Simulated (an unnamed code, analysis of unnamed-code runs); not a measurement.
**KAuF4 (I4/mcm): the host for defect calculations**

Before any defect goes in: KAuF4 (I4/mcm) at rest, and how it screens a charge.

Method: plane-wave PAW DFT, PBEsol; relaxation of the host's cell and atoms, in the first sound run; inputs show where later runs differ, in the unnamed code.

## Step 1: Set-up

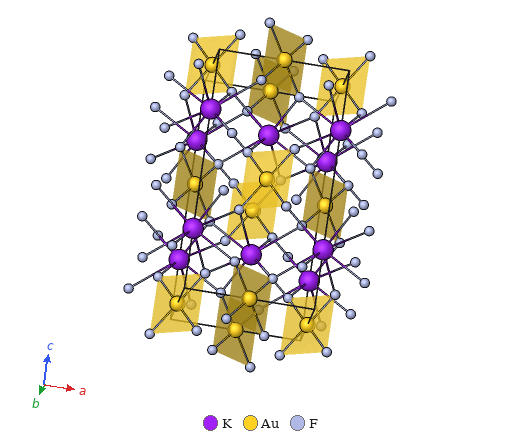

The starting structure, seen from a free direction (potassium purple, gold yellow, fluorine light blue). This picture shows the conventional cell, with its axes. Some periodic images of atoms are drawn too.

## Step 2: Host cell relaxation

Cell and atoms are relaxed together, until forces and stress fall under their thresholds.

Input file cell/input.yaml:

```yaml
crystal:
  lattice:
    - [-3.002541, 3.002541, 5.6639012]
    - [3.002541, -3.002541, 5.6639012]
    - [3.002541, 3.002541, -5.6639012]
  atoms:
    - { symbol: K, position: [0.75, 0.75, 0.0] }
    - { symbol: K, position: [0.25, 0.25, 0.0] }
    - { symbol: Au, position: [0.0, 0.5, 0.5] }
    - { symbol: Au, position: [0.5, 0.0, 0.5] }
    - { symbol: F, position: [0.95683831, 0.45683831, 0.17378484] }
    - { symbol: F, position: [0.71694653, 0.21694653, 0.17378484] }
    - { symbol: F, position: [0.04316169, 0.54316169, 0.82621516] }
    - { symbol: F, position: [0.54316169, 0.71694653, 0.5] }
    - { symbol: F, position: [0.28305347, 0.78305347, 0.82621516] }
    - { symbol: F, position: [0.78305347, 0.95683831, 0.5] }
    - { symbol: F, position: [0.45683831, 0.28305347, 0.5] }
    - { symbol: F, position: [0.21694653, 0.04316169, 0.5] }
basis:
  ecutwfc: 420
  xc_grid: 2
hamiltonian:
  xc: pbesol
kpoints:
  mp_grid: { grid: [7, 7, 7] }
scf:
  occupations: { method: fixed }
  max_iter: 100
relax:
  f_tol: 0.005
  max_steps: 60
  cell: {}
output:
  forces: true
  stress: true
checkpoint:
  write: "../cell.run"
  compress: false
  write_wavefunctions: false
  write_every: 100000
```

The run is started by

```console
> dft run input.yaml --threads 4 --pin off --max-ram 7536MiB --backend cpu --events-out ev --progress --plain --runs-dir out
```

Numbers of over 12 decimals in the logs are rounded to 6 here.

What it wrote:

```text
[... repeated set-up lines and file paths are left out, and long positions are rounded to six places ...]
Engine: dft, x86_64-unknown-linux-gnu
Pseudopotentials: kind: paw
Pseudopotential: K, paw, valence charge 9, recommended cutoff 420 eV (normal), K.paw
Pseudopotential: Au, paw, valence charge 19, recommended cutoff 420 eV (normal), Au.paw
Pseudopotential: F, paw, valence charge 7, recommended cutoff 420 eV (normal), F.paw
Functional definition: PBEsol
  exchange = pbesol_x
  correlation = pbesol_c
Crystal: 12 atoms, lattice volume = 204.246 Å³
Basis set: ecut = 420 eV, 4011 PW (Γ), exchange–correlation on 96×96×96 points (8 copies of the dense FFT grid, shifted against one another)
Bands: 68, of which v1, the nominal top of the filled ones, is band 56 counted from 1 (55 counted from 0)
Symmetry: 16 space group operations
Space group: I4/mcm (ITA 140), of the structure as read, at distance tolerance 5.9e-5 Å
k-points: 40 of 343
Non-local potential: K, projectors of the file, l = 0: 3, l = 1: 2, l = 2: 2
Non-local potential: Au, projectors of the file, l = 0: 3, l = 1: 2, l = 2: 2, l = 3: 1
Non-local potential: F, projectors of the file, l = 0: 2, l = 1: 2, l = 2: 1
PAW form: soft (Blöchl's): semilocal exchange-correlation on the pseudo side does not see the compensation charge
PAW frozen core: K, regenerated for the run's functional, and the local potential with it (the file was generated under x = pbe(κ = 0.804, μ = 0.219515), c = pbe(β = 0.066725))
PAW frozen core: Au, regenerated for the run's functional, and the local potential with it (the file was generated under x = pbe(κ = 0.804, μ = 0.219515), c = pbe(β = 0.066725))
PAW frozen core: F, regenerated for the run's functional, and the local potential with it (the file was generated under x = pbe(κ = 0.804, μ = 0.219515), c = pbe(β = 0.066725))
PAW one-centre angular grid: K, 110 points (default); XC on 64 Gauss nodes
PAW one-centre angular grid: Au, 590 points (default); XC on 64 Gauss nodes
PAW one-centre angular grid: F, 110 points (default); XC on 64 Gauss nodes
Initial density: superposition of atomic densities (neutral atoms: chi_scale 0, normalization atom), corrected by the library's trained network
Initial wavefunctions: pseudopotential atomic-orbital guess
Functional: x = pbesol(κ = 0.804, μ = 0.123457), c = pbesol(β = 0.046)
SCF iter   1: F=—  HF=-35448.857754 eV  |F-HF|=—  |Δ(HF+E_count)|=         —  Δρ=1.14e-2  dr2=1.57e-1  ethr=1.77e-3  ⟨swp⟩=5.0  Hψ=8927  notcnv=0  defer=399
preconditioner: auto → Resta (q_TF=auto, 2.468 Å⁻¹)  ε∞=3.6  [insulator: Δε(μ)=2.376 eV  Ē_g=15.700 eV  n_scr=60 (ndim 8)  ℏωp=25.5 eV  f_vac=0.203  ε∞_Penn≈3.6]
SCF iter   2: F=—  HF=-35448.817519 eV  |F-HF|=—  |Δ(HF+E_count)|=   4.02e-2  Δρ=2.60e-3  dr2=1.01e-2  ethr=1.40e-4  ⟨swp⟩=2.0  Hψ=4916  notcnv=0  defer=400
SCF iter   3: F=—  HF=-35448.816269 eV  |F-HF|=—  |Δ(HF+E_count)|=   1.25e-3  Δρ=9.35e-4  dr2=9.70e-4  ethr=8.98e-6  ⟨swp⟩=2.4  Hψ=3759  notcnv=0  defer=360
automatic band count: iteration 3 solves 67 bands in place of 68: the levels show a gap, and the empty bands left out lie too high to hold charge; the band table lists the bands solved (type scf.n_extra_bands for more)
SCF iter   4: F=—  HF=-35448.816559 eV  |F-HF|=—  |Δ(HF+E_count)|=   2.90e-4  Δρ=3.31e-4  dr2=1.27e-4  ethr=8.66e-7  ⟨swp⟩=2.4  Hψ=4387  notcnv=0  defer=360
SCF iter   5: F=—  HF=-35448.816626 eV  |F-HF|=—  |Δ(HF+E_count)|=   6.61e-5  Δρ=4.55e-5  dr2=4.76e-6  ethr=1.14e-7  ⟨swp⟩=2.0  Hψ=4114  notcnv=0  defer=279
SCF iter   6: F=—  HF=-35448.816688 eV  |F-HF|=—  |Δ(HF+E_count)|=   6.24e-5  Δρ=9.39e-6  dr2=2.33e-7  ethr=4.25e-9  ⟨swp⟩=2.0  Hψ=3947  notcnv=0  defer=250
SCF iter   7: F=-35448.816688 eV  HF=-35448.816688 eV  |F-HF|=3.12e-8  |Δ(HF+E_count)|=   4.56e-7  Δρ=2.58e-6  dr2=1.42e-8  ethr=8.93e-11  ⟨swp⟩=4.0  Hψ=8840  notcnv=0
SCF 1 converged in 7 iterations: F = -35448.816688 eV  dr2 = 1.42e-8
  greatest PAW one-centre occupation: 1.001 electrons in one spin orbital (limit 2), on the Au atom at site 3 (counted from 0), in its partial waves of l = 0
relax step   1: F+E_penalty+E_count = -35448.81668840 eV  Δ(F+E_penalty+E_count) = +0.000e0 eV  max|allowed force component| = 1.687e-1 eV/Å  Δτ_max = 0.0000 Å  P = -0.496 GPa  Ω = 204.246 Å³  (7 SCF iters, dr2 threshold 1.00e-7 eV, accepted)
[... the SCF cycles and remarks between the steps are left out from here to the last step ...]
relax step   2: F+E_penalty+E_count = -35448.81894535 eV  Δ(F+E_penalty+E_count) = -2.257e-3 eV  max|allowed force component| = 2.422e-2 eV/Å  Δτ_max = 0.0179 Å  P = -0.260 GPa  Ω = 207.465 Å³  energy of the carried Pulay correction = -1.076e-2 eV  (6 SCF iters, dr2 threshold 1.20e-6 eV, accepted)
relax step   3: F+E_penalty+E_count = -35448.82195534 eV  Δ(F+E_penalty+E_count) = -3.010e-3 eV  max|allowed force component| = 4.023e-3 eV/Å  Δτ_max = 0.0030 Å  P = +0.024 GPa  Ω = 206.756 Å³  energy of the carried Pulay correction = -8.403e-3 eV  (5 SCF iters, dr2 threshold 2.98e-7 eV, accepted)
relax step   4: F+E_penalty+E_count = -35448.83108185 eV  Δ(F+E_penalty+E_count) = -9.127e-3 eV  max|allowed force component| = 4.213e-3 eV/Å  Δτ_max = 0.0000 Å  P = +0.109 GPa  Ω = 206.756 Å³  stress off target by 1.31e-1 GPa  SCF on the basis re-selected at this cell (its energy is not comparable with the rows above)  (6 SCF iters)
relax step   5: F+E_penalty+E_count = -35448.82902623 eV  Δ(F+E_penalty+E_count) = +2.056e-3 eV  max|allowed force component| = 1.193e-3 eV/Å  Δτ_max = 0.0035 Å  P = +0.015 GPa  Ω = 207.451 Å³  energy of the carried Pulay correction = -2.419e-3 eV  (6 SCF iters, dr2 threshold 4.27e-8 eV, accepted)
iter 1 solved again at ethr=3.47e-7 eV; its pass at ethr=3.10e-3 eV (dr2=3.89e-4 eV) is discarded
SCF iter   1: F=—  HF=-35448.830970 eV  |F-HF|=—  |Δ(HF+E_count)|=         —  Δρ=8.66e-5  dr2=7.49e-7  ethr=3.47e-7  ⟨swp⟩=3.7  Hψ=15124  notcnv=0  defer=400
SCF iter   2: F=—  HF=-35448.831388 eV  |F-HF|=—  |Δ(HF+E_count)|=   4.17e-4  Δρ=4.27e-5  dr2=2.13e-7  ethr=6.69e-10  ⟨swp⟩=2.0  Hψ=4359  notcnv=0  defer=400
SCF iter   3: F=—  HF=-35448.831504 eV  |F-HF|=—  |Δ(HF+E_count)|=   1.17e-4  Δρ=1.30e-5  dr2=3.79e-8  ethr=1.90e-10  ⟨swp⟩=2.0  Hψ=3936  notcnv=0  defer=400
SCF iter   4: F=—  HF=-35448.831514 eV  |F-HF|=—  |Δ(HF+E_count)|=   9.99e-6  Δρ=9.01e-7  dr2=1.79e-9  ethr=3.38e-11  ⟨swp⟩=2.1  Hψ=4088  notcnv=0  defer=400
SCF iter   5: F=—  HF=-35448.831514 eV  |F-HF|=—  |Δ(HF+E_count)|=  9.39e-10  Δρ=4.76e-7  dr2=5.29e-10  ethr=1.60e-12  ⟨swp⟩=2.0  Hψ=3817  notcnv=0  defer=400
SCF iter   6: F=-35448.831514 eV  HF=-35448.831514 eV  |F-HF|=3.64e-11  |Δ(HF+E_count)|=   9.23e-9  Δρ=8.27e-8  dr2=1.31e-11  ethr=1.00e-12  ⟨swp⟩=3.0  Hψ=9869  notcnv=0
SCF 6 converged in 6 iterations: F = -35448.831514 eV  dr2 = 1.31e-11
relax step   6: F+E_penalty+E_count = -35448.83151421 eV  Δ(F+E_penalty+E_count) = -2.488e-3 eV  max|allowed force component| = 1.205e-3 eV/Å  Δτ_max = 0.0000 Å  P = +0.027 GPa  Ω = 207.451 Å³  stress off target by 4.43e-2 GPa  SCF on the basis re-selected at this cell (its energy is not comparable with the rows above)  (6 SCF iters)
basis re-selected at this cell: Δ(F+E_penalty+E_count) = -2.488e-3 eV, ΔP = +0.012 GPa vs the last step (what re-selecting the basis moved, of the pressure what is left beyond the Pulay correction that the steps carried, after the strain that the cell walked [...]
SCF converged after 6 iterations
Free energy (F): -35448.831514 eV
Harris-Foulkes:  -35448.831514 eV  (|F-HF|=3.64e-11)
Internal energy: -35448.831514 eV  (E = F + TS)
E sigma→0 (E₀):  -35448.831514 eV
Fermi energy:    2.596655 eV
--- Per-component energies (eV) ---
  E_band       = -1540.882526
  E_kinetic    = 3348.938601
  E_local      = -12976.192982  (includes V_loc(G=0)·N_el)
  E_nonlocal   = 772.470052
  E_hartree    = 5147.520661
  E_xc         = -1342.089475
  E_vxc        = -1678.112581  (∫ρ·V_xc dr)
  E_paw        = -22198.162710  (= ΣΔE_a)
  E_vpaw       = -1303.045296  (= ΣTr[D̂ρ^β])
  E_aug_tail   = 0.018140  (compensation charges beyond the density's cutoff)
  E_ewald      = -8202.508072
  E_core_change = 1.174270  (= ΣΔE_core)
  E_smearing   = -0.000000  (= −TS)
  E_closure    = 0.000000  (closes the sum)
  Σ components = -35448.831514   (vs F -35448.831514, Δ=0.00e0)
--- Forces (eV/Å), atoms counted from 1 ---
  atom   1  K      0.00000000    -0.00000000     0.00000000
  atom   2  K     -0.00000000     0.00000000     0.00000000
  atom   3  Au     0.00000000    -0.00000000     0.00000000
  atom   4  Au     0.00000000     0.00000000     0.00000000
  atom   5  F     -0.00120517    -0.00120517    -0.00053275
  atom   6  F     -0.00120517    -0.00120517     0.00053275
  atom   7  F      0.00120517     0.00120517     0.00053275
  atom   8  F     -0.00120517     0.00120517     0.00053275
  atom   9  F      0.00120517     0.00120517    -0.00053275
  atom  10  F     -0.00120517     0.00120517    -0.00053275
  atom  11  F      0.00120517    -0.00120517    -0.00053275
  atom  12  F      0.00120517    -0.00120517     0.00053275
  max |Σ_I F_I| component: 3.90e-18 eV/Å
--- Stress (GPa, compression-positive) ---
        0.044323       0.000000       0.000000
        0.000000       0.044323       0.000000
       -0.000000       0.000000      -0.008596
  P = ⅓ Tr σ = 0.0267 GPa (0.267 kbar)
--- Relaxed structure (4 steps of the walk, 4 accepted, 2 SCFs on fresh bases) ---
  F+E_penalty+E_count = -35448.83151421 eV   max|allowed force component| = 1.205e-3 eV/Å   (the final SCF, on the basis selected at the relaxed cell)
  cell:  # Å, volume = 207.4507 Å³
    - [-3.025250, 3.025250, 5.666728]
    - [3.025250, -3.025250, 5.666728]
    - [3.025250, 3.025250, -5.666728]
  atoms:
    - { symbol: K, position: [0.750000, 0.750000, 1.1735583496038462e-19] }
    - { symbol: K, position: [0.250000, 0.250000, 1.1735583496038433e-19] }
    - { symbol: Au, position: [0, 0.5, 0.5] }
    - { symbol: Au, position: [0.5, 0, 0.5] }
    - { symbol: F, position: [0.958683, 0.458683, 0.178470] }
    - { symbol: F, position: [0.719786, 0.219786, 0.178470] }
    - { symbol: F, position: [0.041317, 0.541317, 0.821530] }
    - { symbol: F, position: [0.541317, 0.719786, 0.500000] }
    - { symbol: F, position: [0.280214, 0.780214, 0.821530] }
    - { symbol: F, position: [0.780214, 0.958683, 0.500000] }
    - { symbol: F, position: [0.458683, 0.280214, 0.500000] }
    - { symbol: F, position: [0.219786, 0.041317, 0.5] }
```

It took 10 s on 4 threads of AMD EPYC 9R45, shared host; peak memory 0.95 GiB; 40 s of CPU time.

Relaxation path:

```csv
step,energy less that of the first step (eV),largest force component (eV/Å),pressure (GPa),volume (Å³)
1,0.0000,0.1687,-0.50,204.25
2,-0.0023,0.0242,-0.26,207.47
3,-0.0053,0.0040,0.02,206.76
4,-0.0144,0.0042,0.11,206.76
5,-0.0123,0.0012,0.02,207.45
6*,-0.0148,0.0012,0.03,207.45
```

Relaxation steps marked * repeat the geometry before them on a plane-wave basis chosen anew for their cell, so energy and pressure can jump there. The log counts 2 steps on a newly chosen plane-wave basis, not all of them marked here; energy and pressure can jump at such steps.

Forces are held to the 16 operations that the run works with; a distortion that breaks them can't arise in this run.

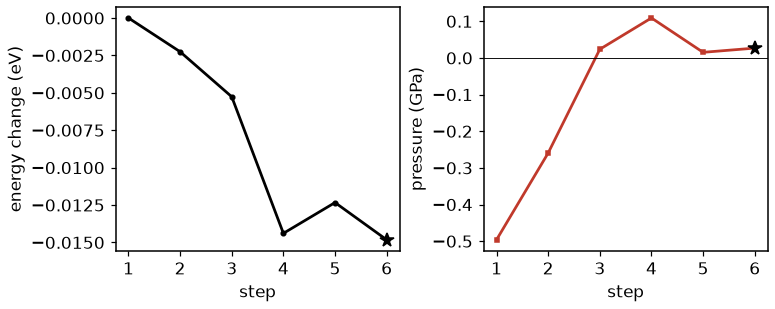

Energy and pressure along the relaxation. Stars mark steps on a basis chosen anew.

```
conventional cell, symmetrised  before   after  change
                         a (Å)   6.005   6.051  +0.8 %
                         b (Å)   6.005   6.051  +0.8 %
                         c (Å)  11.328  11.333  +0.0 %
              volume (Å³/atom)   17.02   17.29  +1.6 %
```

The atoms that moved most (Å, as changes of fractional coordinates times the final cell):

| atom | dx | dy | dz | length |
| --- | --- | --- | --- | --- |
| F12 | -0.014 | 0.014 | 0.006 | 0.021 |
| F11 | -0.014 | 0.014 | -0.006 | 0.021 |
| F6 | 0.014 | 0.014 | 0.006 | 0.021 |
| F5 | 0.014 | 0.014 | -0.006 | 0.021 |
| F9 | -0.014 | -0.014 | -0.006 | 0.021 |
| F7 | -0.014 | -0.014 | 0.006 | 0.021 |
| F10 | 0.014 | -0.014 | -0.006 | 0.021 |
| F8 | 0.014 | -0.014 | 0.006 | 0.021 |

This step gave:

```
pressure : 0.02668 GPa
```

The relaxation ends with a largest force component of 0.0012 eV/Å and a pressure of 0.03 GPa.

[end of part 1 of 4]

[Logs are printed without paths, hosts, clocks, repeated set-up lines and the standing remarks that a program may print on its own settings, such as how far it seeks lower states.]

[Hosts, paths, dates, database ids (printed as entryN), source tags and the programs' standing remarks are cut or masked in the printed files.]

[Runs of the host that timed out are not shown.]

[For some hosts the program warned that the k-mesh of the response run may be too coarse for force constants and the static dielectric constant; such warnings are not always shown.]
